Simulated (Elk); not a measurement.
# BaF2 (Fm-3m): refractive index against wavelength

The refractive index of BaF2 (Fm-3m) below the direct gap (6.56 eV on the mesh) is read from one computed spectrum, n = √(Re ε).

Cell: a, b, c = 4.384, 4.384, 4.384 Å (primitive vectors), 3 atoms.

Method: Elk 11.2.3 (patched build), LDA, independent particles, k-mesh 9×9×9, Lorentzian half width 0.15 eV.

Launch of the response step: `OMP_NUM_THREADS=4 elk`. The run took 18 s, its band step included, on 4 threads of Arm Neoverse N1, on a shared host.

| wavelength (nm) | photon energy E (eV) | n |
| --- | --- | --- |
| 633 | 1.959 | 1.6007 |
| 532 | 2.331 | 1.6065 |
| 450 | 2.755 | 1.6145 |
| 405 | 3.061 | 1.6214 |
| 365 | 3.397 | 1.6302 |
| 308 | 4.025 | ? |
| 266 | 4.661 | 1.6778 |

In the single-oscillator model n² − 1 = E₀E_d/(E₀² − E²), so 1/(n² − 1) = E₀/E_d − E²/(E₀E_d) is linear in E².

Working, on the rows shown:

| x = E² (eV²) | y = 1/(n² − 1) |
| --- | --- |
| 3.83641 | 0.640106 |
| 5.43137 | 0.632574 |
| 7.59115 | 0.622428 |
| 9.37179 | 0.613897 |
| 11.5384 | 0.603299 |
| 21.7255 | 0.55096 |

Means: x̄ = 9.9158, ȳ = 0.61054. Σ(x − x̄)(y − ȳ) = -1.023, Σ(x − x̄)² = 204.9. Slope = -1.023 / 204.9 = -0.004995; intercept = ȳ − slope · x̄ = 0.66008. Turned back into n, the line misses the rows shown by at most 0.00073.

Problem. What does the fit predict for the withheld row, and how well does it do?

Solution. At x = 16.204 the line gives y = 0.57913, that is 1.6513. The run gave 1.6505, so the interpolation is off by 0.00078, 1.0 % of the range in the table.

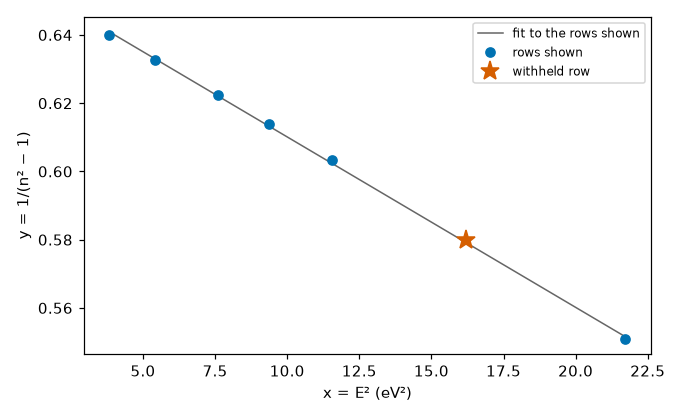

Refitted with all rows, the slope is -0.004976 and the intercept 0.65999. These give E₀ = √(intercept/−slope) = 11.52 eV and E_d = E₀/intercept = 17.5 eV; E₀ is 1.8 times the direct gap. The electronic limit at long wavelengths, without lattice vibrations, is n = √(1 + 1/intercept) = 1.586. Excitons are left out and so are local fields; LDA gaps are as a rule too small. The values come from a sum over the points of one k-mesh and carry its error, which grows as the direct gap shrinks. Spin-orbit coupling is left out.
